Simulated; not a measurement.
# Charge state 0 of Ru_Al in Al2O3 (R-3c), part 2 of 2

Wanted: the geometry of Ru_Al at charge 0 in Al2O3 (R-3c), and the states that it brings. We take a cell of 80 host atoms with 1 Al taken out and 1 Ru put in.

Plane-wave PAW DFT, PBEsol; relaxation and single points of a defect supercell.

So far: Set-up; Geometry, PBEsol.

### Step 2. Geometry, PBEsol (continued)

Level of this step: plane-wave PAW DFT, PBEsol; relaxation of all atoms of a defect supercell; PAW set soft_1.

Step by step:

| step | energy less that of the first step (eV) | largest force component (eV/Å) |
| --- | --- | --- |
| 1 | 0.0000 | 6.6884 |
| 2 | -3.6370 | 2.0010 |
| 3 | -5.0032 | 0.6316 |
| 4 | -4.9941 | 0.8355 |
| 5 | -5.0449 | 0.0233 |
| 6 | -5.0451 | 0.0031 |

Relaxation step 4 was tried and not accepted.

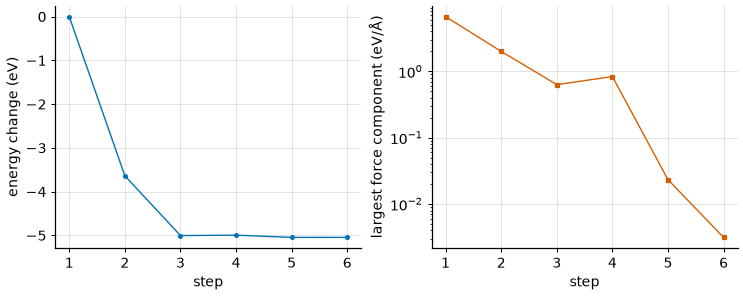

Energy and largest force along the relaxation.

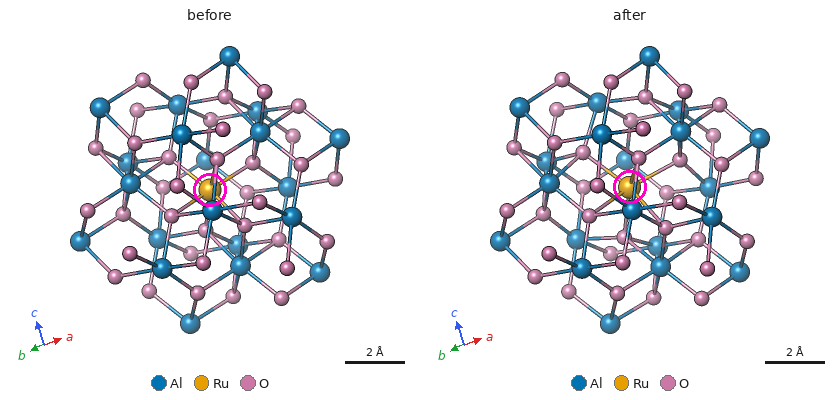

Before and after: the atoms that start within 5 Å of the centre. Ru2, which moves most, is ringed if it is among them.

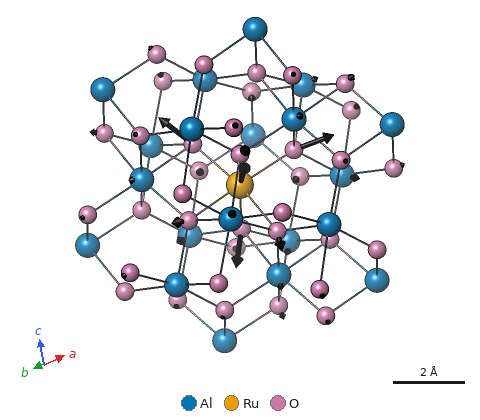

Displacements in the relaxation from the typed sites near the centre, exaggerated, the mean shift taken out; the longest in the cell stands for 0.33 Å.

The atoms that moved most (Å, from the sites as typed, ahead of the random displacement, the mean shift of all atoms taken out):

| atom | dx | dy | dz | length |
| --- | --- | --- | --- | --- |
| Ru2 | 0.000 | 0.000 | 0.327 | 0.327 |
| O20 | -0.122 | -0.230 | 0.013 | 0.260 |
| O49 | 0.260 | 0.010 | 0.013 | 0.260 |
| O26 | -0.138 | 0.220 | 0.013 | 0.260 |
| O47 | -0.003 | 0.077 | -0.071 | 0.105 |
| O18 | 0.068 | -0.036 | -0.071 | 0.105 |
| O25 | -0.065 | -0.041 | -0.071 | 0.105 |
| Al41 | 0.046 | 0.046 | 0.028 | 0.071 |

The largest force component ends at 0.0031 eV/Å, within the tolerance of 0.02 eV/Å. The energy fell by 5.05 eV, counted from the randomly displaced start.

Neighbours of Ru2 at the end:

| atom | distance (Å) |
| --- | --- |
| O26 | 1.990 |
| O49 | 1.990 |
| O20 | 1.991 |
| O18 | 2.304 |
| O25 | 2.304 |
| O47 | 2.304 |
| Al53 | 2.916 |
| Al33 | 2.916 |
| Al63 | 2.916 |
| Al1 | 2.918 |

### Step 3. Single point on the relaxed structure

The relaxed structure is kept and the sampling changed to a 2×2×2 shifted mesh. This run also reports how far each state near the gap is spread, and the spin density at the nuclei.

The sampling is now a 2×2×2 shifted mesh.

Contents of q0_M5.point/input.yaml:

```yaml
crystal:
  checkpoint: "../q0_M5.relax.run"
  host: checkpoint
basis:
  ecutwfc: 420
  xc_grid: 2
hamiltonian:
  xc: pbesol
  pseudopotentials: { kind: paw, paw: { folder: soft_1 }, xc_functional: pbe }
kpoints:
  mp_grid: { grid: [2, 2, 2], shift: [0.5, 0.5, 0.5] }
magnetization:
  spin_polarized: true
  initial_magnetization: 5
  spin_locking: { lock_magnetization: hard }
scf:
  occupations: { method: fermi_dirac, width: 0.01 }
  max_iter: 60
output:
  forces: true
  eigenvalues: true
  charged_corrections:
    epsilon: [3.29, 3.29, 3.26]
    static_epsilon: [9.66, 9.66, 11.75]
    defect_position: [0.426023, 0.426023, 0.426023]
  eigenstates: { localisation: true }
  populations: true
  efg: {}
  band_densities: [{ bands: [v1, v1] }, { bands: [c1, c1] }]
  write_density: true
  write_potential: true
  volumetric_format: npy
checkpoint:
  read: "../q0_M5.relax.run"
  write: "../q0_M5.point.run"
  compress: false
  write_wavefunctions: false
  write_every: 100000
```

Run with:

```
> dft run input.yaml --threads 4 --pin off --max-ram 15073MiB --backend cpu --events-out ev --progress --plain --runs-dir out
```

Numbers of over 12 decimals in the logs are rounded to 6 here.

The log of the run:

```text
[...]
Warning: the atoms were moved onto the symmetric positions of the space group found under crystal.symmetry.tolerance 1.0e-5 (fractional; [...]
Warning: checkpoint.read: the run can stay near the saved state's solution: 68 site(s) moved relative to the saved geometry (max |Δs| = 5.019e-6 fractional); [...]
crystal.checkpoint: the structure is that of <dir>, a `relax` run, at its step 6: its result, under pbesol at a charge of 0 e; 80 atoms read, 1 with a starting moment; crystal.structure_sha256 for this input is
Ru: output.efg is read without spin–orbit coupling, which moves field gradients at and beside such atoms by some per cent and up to a factor of two; PAW files take it under magnetization.noncollinear and magnetization.spin_orbit
[...]
Crystal: 80 atoms, lattice volume = 684.717 Å³
Basis set: ecut = 420 eV, 13355 PW (Γ), exchange–correlation on 144×144×144 points (8 copies of the dense FFT grid, shifted against one another)
Bands: 281, of which v1, the nominal top of the filled ones, is band 199 counted from 1 (198 counted from 0)
Symmetry: 3 space group operations
[...]
k-points: 2 of 8 (time reversal used)
[...]
Starting moments: Σ|m| = 5 μB on 1 of 80 sites; this step starts from the density that it was given
[...]
iter 1 solved again at ethr=1.89e-7 eV; its pass at ethr=3.10e-3 eV (dr2=7.49e-4 eV) is discarded
[...]
SCF iter   6: F=-49112.952632 eV  HF=-49112.952632 eV  |F-HF|=4.72e-8  |Δ(HF+E_count)|=   1.36e-7  Δρ=2.38e-6 (↑2.06e-6 ↓2.38e-6)  dr2=9.69e-8  dr2_m=9.48e-10  M=5.000 μB ∫|m|=5.034 μB  ethr=2.52e-11  ⟨swp⟩=15.0  Hψ=7337  notcnv=0
SCF 1 converged in 6 iterations: F = -49112.952632 eV  dr2 = 9.69e-8
[...]
SCF converged after 6 iterations
Stability checked in part: among states of this total moment the steps that led to this state did not find it unstable. No probe was made; neither looks for a lower state of another moment (fixed_total_moment; see scf.lower_state_search)
Magnetization: 5.0000 μB (201.0000 up, 196.0000 down)
Absolute magnetization: 5.0352 μB (∫|ρ↑−ρ↓|, with the PAW one-centre terms)
[...]
Per-site moments (μB) at R_I (Å): [(-0.000179143, 0.778359), (2.709004, 0.821073), (9.923808061051879e-5, 0.767358), [... 77 left out ...]
Free energy (F): -49112.952632 eV
[...]
Internal energy: -49112.952632 eV  (E = F + TS)
E sigma→0 (E₀):  -49112.952632 eV
Fermi energy:    10.420303 (↑ 12.304190, ↓ 9.081897) eV
[...]
--- Forces (eV/Å), atoms counted from 1 ---
  atom   1  Al     0.00000000     0.00000000     0.00442355
  atom   2  Ru     0.00000000    -0.00000000    -0.00075100
  [... 15 atoms left out ...]
  atom  18  O     -0.00419675     0.00847899     0.01098019
  [... 1 atom left out ...]
  atom  20  O     -0.01000176    -0.00252160    -0.01319962
  [... 4 atoms left out ...]
  atom  25  O      0.00944139    -0.00060500     0.01098019
  atom  26  O      0.00281712     0.00992258    -0.01319962
  [... 6 atoms left out ...]
  atom  33  Al     0.00222171     0.00163234     0.00585855
  [... 13 atoms left out ...]
  atom  47  O     -0.00524464    -0.00787399     0.01098019
  [... 1 atom left out ...]
  atom  49  O      0.00718465    -0.00740098    -0.01319962
  [... 3 atoms left out ...]
  atom  53  Al    -0.00252450     0.00110788     0.00585855
  [... 27 atoms left out ...]
  max |Σ_I F_I| component: 5.13e-5 eV/Å
--- PAW observables at the nuclei: V_zz in 10²¹ V/m², potentials from the cell's mean, atoms counted from 1 ---
  atom   1  Al V_zz =    +0.447422   η = 0.0000   by run symmetry: allowed
            electrostatic potential = -1231.960774 V   contact ρ = 10081.546338 e/Å³   contact ρ_s (e/Å³): all electrons -0.003351, valence -0.003154
  atom   2  Ru V_zz =   +16.854057   η = 0.0000   by run symmetry: allowed
[...]
atom  18  O  V_zz =    -3.653568   η = 0.5787   by run symmetry: allowed
[...]
atom  20  O  V_zz =    -3.225190   η = 0.5430   by run symmetry: allowed
[...]
atom  25  O  V_zz =    -3.653568   η = 0.5787   by run symmetry: allowed
[...]
atom  26  O  V_zz =    -3.225190   η = 0.5430   by run symmetry: allowed
[...]
atom  33  Al V_zz =    +0.619225   η = 0.5398   by run symmetry: allowed
[...]
atom  47  O  V_zz =    -3.653568   η = 0.5787   by run symmetry: allowed
[...]
atom  49  O  V_zz =    -3.225190   η = 0.5430   by run symmetry: allowed
[...]
atom  53  Al V_zz =    +0.619225   η = 0.5398   by run symmetry: allowed
[...]
--- Band table (eV) ---
[...]
[... further k-points left out ...]
--- Löwdin populations: 80 sites ---
  site symbol       q [e]    m [muB]
     0     Al      1.7812     0.0010
     1     Ru     14.5332     3.6709
  [... 15 atoms left out ...]
    17      O      6.7762     0.1318
  [... 1 atom left out ...]
    19      O      6.7435     0.2399
  [... 4 atoms left out ...]
    24      O      6.7762     0.1318
    25      O      6.7435     0.2399
  [... 6 atoms left out ...]
    32     Al      1.7678     0.0005
  [... 13 atoms left out ...]
    46      O      6.7762     0.1318
  [... 1 atom left out ...]
    48      O      6.7435     0.2399
  [... 3 atoms left out ...]
    52     Al      1.7678     0.0005
  [... 27 atoms left out ...]
  spilling = 0.007803 (of n_electrons = 397.000000)
--- Band densities, each state counted as filled ---
  window                                       electrons  max residual (eV)  cut levels
  bands: [v1, v1]                    1.000000 + 1.000000             2.3e-4           0
  bands: [c1, c1]                    1.000000 + 1.000000             2.7e-4           0
```

Run time: 74 s. Hardware: 4 threads of Arm Neoverse V2, shared host; peak memory 3.7 GiB.

Reading the cycles: dr2 is the Hartree energy of the density residual (eV), the measure of convergence; HF is the Harris–Foulkes estimate of the energy, which meets the free energy F at convergence.

Under PBEsol at a 2×2×2 shifted mesh the largest force component on this structure is 0.02 eV/Å.

From eigenstates.tsv, first k-point; energies on the run's zero. The participation number counts the atoms that a state is spread over, of 80; bands count from 0.

| spin | band | energy (eV) | occupation | participation | largest share on | share |
| --- | --- | --- | --- | --- | --- | --- |
| down | 190 | 7.567 | 1.00 | 37.5 | O16 | 0.05 |
| down | 191 | 7.577 | 1.00 | 44.0 | O76 | 0.04 |
| down | 192 | 7.622 | 1.00 | 19.3 | O18 | 0.11 |
| down | 193 | 7.672 | 1.00 | 40.6 | O6 | 0.04 |
| down | 194 | 7.810 | 1.00 | 36.3 | O18 | 0.06 |
| down | 195 | 7.814 | 1.00 | 37.7 | O18 | 0.06 |
| down | 196 | 10.364 | 0.00 | 1.9 | Ru2 | 0.72 |
| down | 197 | 10.365 | 0.00 | 1.9 | Ru2 | 0.72 |
| down | 198 | 10.634 | 0.00 | 2.0 | Ru2 | 0.71 |
| down | 199 | 12.319 | 0.00 | 2.5 | Ru2 | 0.62 |
| down | 200 | 12.324 | 0.00 | 2.5 | Ru2 | 0.62 |
| up | 195 | 7.749 | 1.00 | 45.9 | O15 | 0.03 |
| up | 196 | 8.245 | 1.00 | 3.9 | Ru2 | 0.49 |
| up | 197 | 8.246 | 1.00 | 3.8 | Ru2 | 0.49 |
| up | 198 | 8.542 | 1.00 | 3.7 | Ru2 | 0.50 |
| up | 199 | 10.467 | 1.00 | 3.5 | Ru2 | 0.50 |
| up | 200 | 10.477 | 1.00 | 3.6 | Ru2 | 0.50 |
| up | 201 | 14.117 | 0.00 | 76.0 | Ru2 | 0.03 |
| up | 202 | 15.562 | 0.00 | 68.4 | Ru2 | 0.04 |
| up | 203 | 16.370 | 0.00 | 27.9 | Ru2 | 0.14 |
| up | 204 | 16.710 | 0.00 | 64.5 | Al12 | 0.02 |
| up | 205 | 16.896 | 0.00 | 59.1 | O16 | 0.03 |

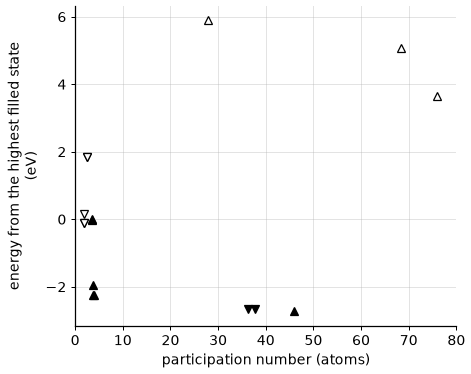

States next to the filling edge at the first k-point: energy against spread. Filled marks are occupied, open marks empty; triangles up and down are the spins.

Under PBEsol at the first k-point of a 2×2×2 shifted mesh, the highest filled state is spin up, spread over 4 of 80 atoms, and the lowest empty one, 0.11 eV below it, is spin down, spread over 2 of 80 atoms.

Valence electrons by atom (Löwdin), nearest atoms first, with the excess over far atoms of the same element, which can also hold differences between inequivalent host sites (the log counts sites from 0):

| atom | distance from the centre (Å) | electrons | excess |
| --- | --- | --- | --- |
| Ru2 | 0.33 | 14.533 | - |
| O18 | 2.07 | 6.776 | 0.002 |
| O25 | 2.07 | 6.776 | 0.002 |
| O47 | 2.07 | 6.776 | 0.002 |
| O20 | 2.10 | 6.744 | -0.031 |
| O49 | 2.10 | 6.744 | -0.031 |
| O26 | 2.11 | 6.744 | -0.031 |
| Al1 | 2.59 | 1.781 | 0.037 |

The largest moments in the atoms' spheres: Ru2 2.71, O20 0.18, O26 0.18, O49 0.18, O18 0.11, O47 0.11 μB.

Contact couplings A = (2/3) μ0 ge μB gN μN ρs / (2S h), for each element's most abundant magnetic isotope:

| atom | isotope | distance from the centre (Å) | contact spin density (e/Å³) | A (MHz) |
| --- | --- | --- | --- | --- |
| Ru2 | 101Ru | 0.33 | -5.87 | 40.1 |
| O18 | 17O | 2.07 | 0.761 | -13.7 |
| O25 | 17O | 2.07 | 0.761 | -13.7 |
| O47 | 17O | 2.07 | 0.761 | -13.7 |
| O20 | 17O | 2.10 | 0.678 | -12.2 |
| O26 | 17O | 2.11 | 0.678 | -12.2 |
| O49 | 17O | 2.10 | 0.678 | -12.2 |
| Al11 | 27Al | 3.29 | 0.0822 | 2.8 |
| Al21 | 27Al | 3.30 | 0.0822 | 2.8 |
| Al41 | 27Al | 3.30 | 0.0822 | 2.8 |

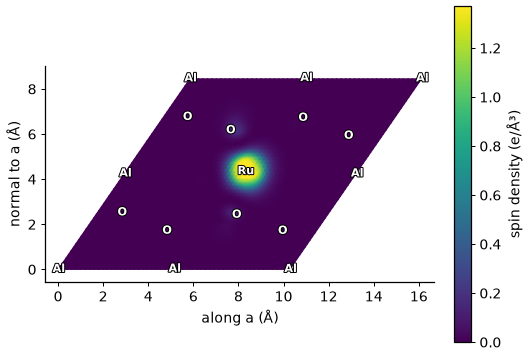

Spin density in the ac plane at fractional y = 0.426, through the centre, with atoms of Ru and O and Al within 0.45 Å of it.

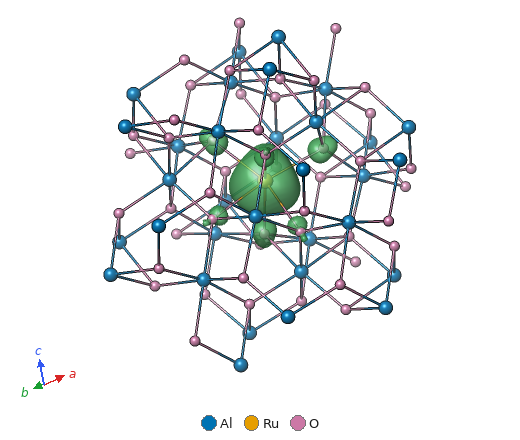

Surface of spin density = 0.17 e/Å³, which holds about 70 % of the integral of its size. Atoms within 5.5 Å of the centre are drawn.

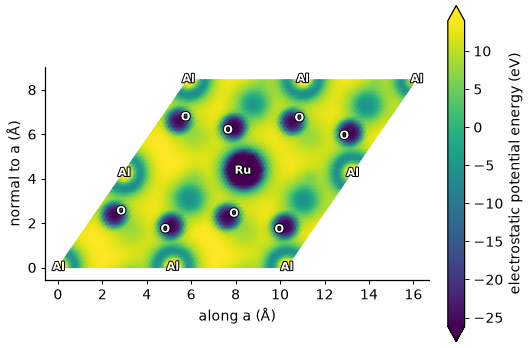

Electrostatic potential energy in the ac plane at fractional y = 0.426, through the centre, with atoms of Ru and O and Al within 0.45 Å of it. With pseudopotentials it is smooth inside the atoms' cores, unlike the true potential.

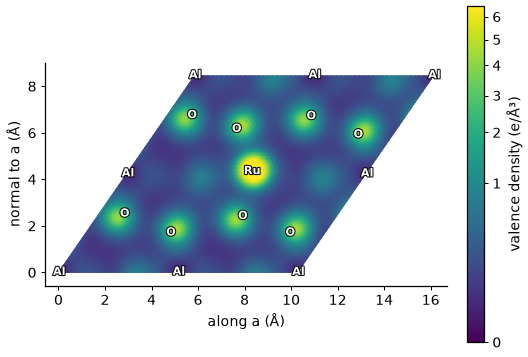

Valence density in the ac plane at fractional y = 0.426, through the centre, with atoms of Ru and O and Al within 0.45 Å of it. It is the smooth field of the valence electrons, not physical close to the nuclei. The colour scale is stretched toward low values.

From the caveats of place-levels on the PBEsol run of this state at a 2×2×2 shifted mesh, each cut to its opening words:

- charge 0 (5 μB): its alignment with the host at atomic sites is doubtful: the mean over the far sites moves by -0.0654 eV from their farther parts to their nearer, more than [...]
- charge 0 (5 μB): its displacements don't fall off away from the defect: farther atoms stand 0.013 Å off the host's places
- charge 0 (5 μB): its moments are held at its close (magnetization.spin_locking), by a field of 0.057 eV a Bohr magneton, and its energy and levels are of the state that this [...]

### Step 4. Results

```json
{"charge": "0", "total moment": "5.00 μB, locked in the input", "energy over the lowest state of this charge, uncorrected": "3.09 eV", "energy gained in the first finished relaxation of this state as set up": "5.05 eV, from the randomly displaced start", "largest displacement from the ideal sites": "0.33 Å", "neighbours of Ru2": "O 1.99, O 1.99, O 1.99, O 2.30, O 2.30, O 2.30 Å", "move of Ru2 off its site": "0.33 Å", "highest filled state at the first k-point": "spin up, spread over 4 of 80 atoms", "lowest empty state at the first k-point": "0.11 eV below it, spin down, spread over 2 of 80 atoms", "largest moment in an atom's sphere": "2.71 μB on Ru2", "largest contact hyperfine coupling": "40 MHz (101Ru, Ru2)"}
```

In words: At charge 0 the cell relaxes by 5.05 eV from its start (a figure that depends in part on that start) in its first finished relaxation; after the last one (PBEsol) atoms stand up to 0.33 Å from the ideal sites; at the first k-point the highest filled state is spread over 4 of 80 atoms and the lowest empty one lies 0.11 eV below it. place-levels (PBEsol) holds charge 0 at 1 μB (lowest), 3 μB (1.96 eV over the lowest) and 5 μB (3.09 eV over the lowest), and puts (+1/0) at 1.93 eV and (0/−1) at 3.36 eV above the valence top, with a gap of 6.04 eV. Another run of this charge, with another spin or start, lies 3.09 eV lower under PBEsol at a 2×2×2 shifted mesh, so this is not the ground state. The energy fell by 5.045 eV from the randomly displaced start; against the sites as typed, Ru2 ends farthest off, by 0.33 Å, once the mean shift is taken out. Keep in mind: PBEsol makes the gap too small and tends to spread out bound carriers; spin–orbit coupling, which can matter with heavy atoms, is left out.

[Logs are printed without paths, hosts, clocks, repeated set-up lines and the standing remarks that a program may print on its own settings, such as how far it seeks lower states.]

[Hosts, paths, dates, database ids (printed as entryN), source tags and the programs' standing remarks are cut or masked in the printed files.]

[A defect's name tells the site on which it was built; relaxed atoms can leave that site.]

[For some hosts the program warned that the k-mesh of the response run may be too coarse for force constants and the static dielectric constant; such warnings are not shown here.]
